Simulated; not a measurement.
# Which axis? Three views of ZnGa₂Te₄

ZnGa₂Te₄ (space group I4̄, No. 82), with a = 5.938 Å and c = 11.811 Å. The picture shows the structure after relaxing cell and atoms with PBE with D3(BJ) dispersion.

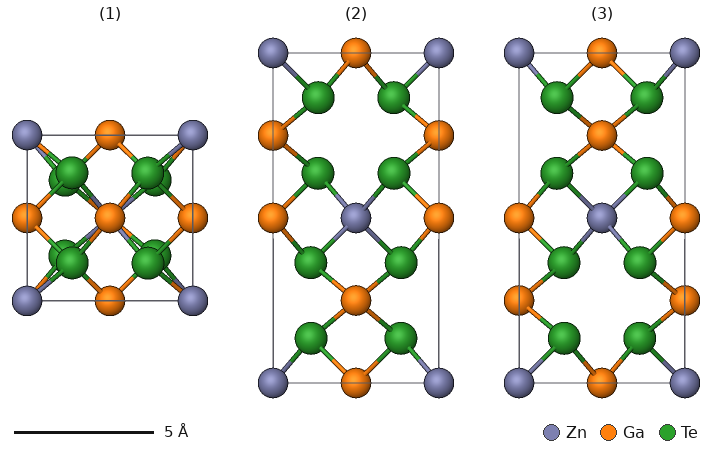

## Read from the plot

1. Which panel looks down c?

## Answers

1. Panel (1). Down c the outline of a tetragonal cell is a square, 5.94 Å on a side. The other two show rectangles of 5.94 by 11.81 Å.

Atoms that lie behind one another merge in such a view: the 27 balls drawn show at 20 places down a, 20 places down b and 17 places down c.

The structure is taken as given: this run doesn't tell whether it is the form that the compound takes at room conditions.

Cost of the run (cell relaxation, PBE+D3(BJ), ZnGa2Te4, 7 atoms, k-mesh 6×6×6, cutoff 420 eV): 4 min of wall time on 4 threads of AMD EPYC 7571, shared host.
